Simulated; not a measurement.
# As: crystal structure

As, trigonal, space group R3̄m (No. 166), with a = 3.747 Å and c = 9.753 Å. The picture shows the structure after relaxing cell and atoms with PBEsol with D3(BJ) dispersion.

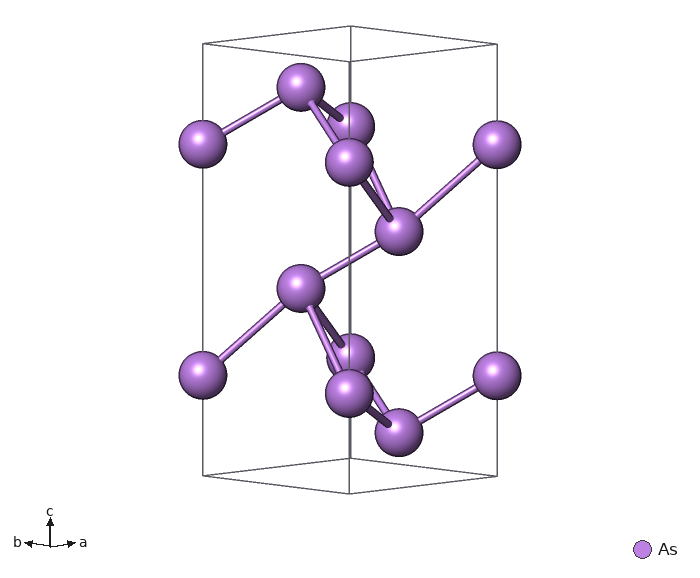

Thin lines mark the conventional cell.

Around each As lie six As, at the corners of a distorted octahedron, three at 2.52 Å and three at 2.92 Å. Taken together, the bonds run through the whole crystal in three dimensions.

The conventional cell holds 6 formula units in 118.6 Å³, which makes a density of 6.29 g/cm³.

The run (cell relaxation, PBEsol+D3(BJ), As, 2 atoms, k-mesh 12×12×12, cutoff 420 eV) took 12 s on 4 threads of Arm Neoverse V2, shared host.
